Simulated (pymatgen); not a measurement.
# X-ray and neutron powder patterns of CdHgC₄N₄Se₄

CdHgC₄N₄Se₄ in the tetragonal space group I4̄; a = 11.649 Å and c = 4.513 Å. The two patterns below are simulations from the same structure, for Mo Kα radiation (0.7107 Å) and neutrons of 1.225 Å (without magnetic scattering). The axis d doesn’t depend on the wavelength, so lines of the same planes stand at the same place.

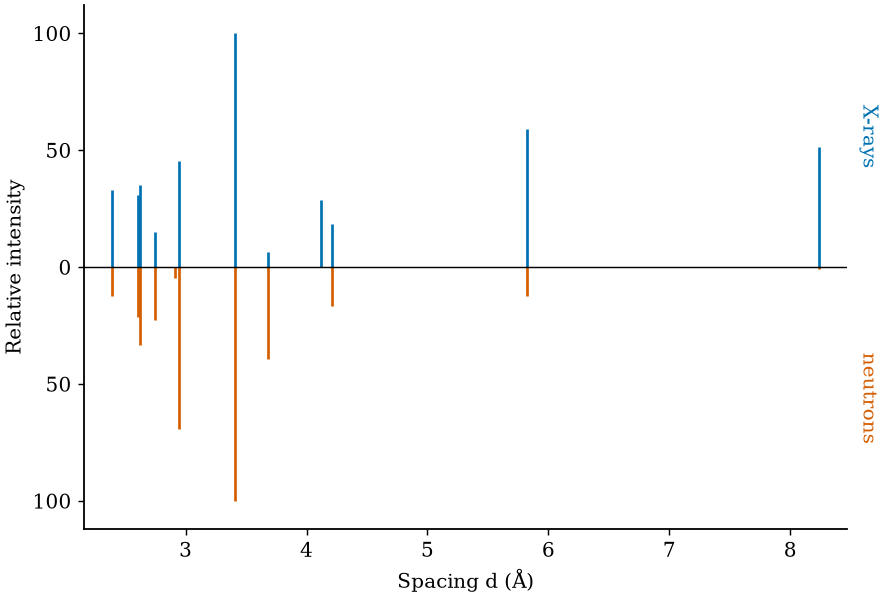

(211), at d = 3.411 Å, is the strongest line with both in the range shown. (130) goes from 7 % with X-rays to 39 % with neutrons. (110) goes from 52 % with X-rays to 1 % with neutrons. X-rays scatter from electrons, so Hg with 80 of them outweighs C with 6, and the atoms' scattering falls off towards small d. Neutrons scatter from nuclei, without such a fall-off, and with scattering lengths that have nothing to do with the number of electrons: 12.7 fm for Hg, 4.9 fm for Cd, 8.0 fm for Se, 9.4 fm for N and 6.6 fm for C. Both patterns are scaled to their strongest line in the range shown; lines under about 1 % are missing.

Wall times of the underlying runs (pymatgen, CdHgC4Se4N4), all on 1 thread of Arm Neoverse V1, shared host:

| run | wall time |
| --- | --- |
| X-ray powder pattern | 1.5 s |
| neutron powder pattern | 1.7 s |
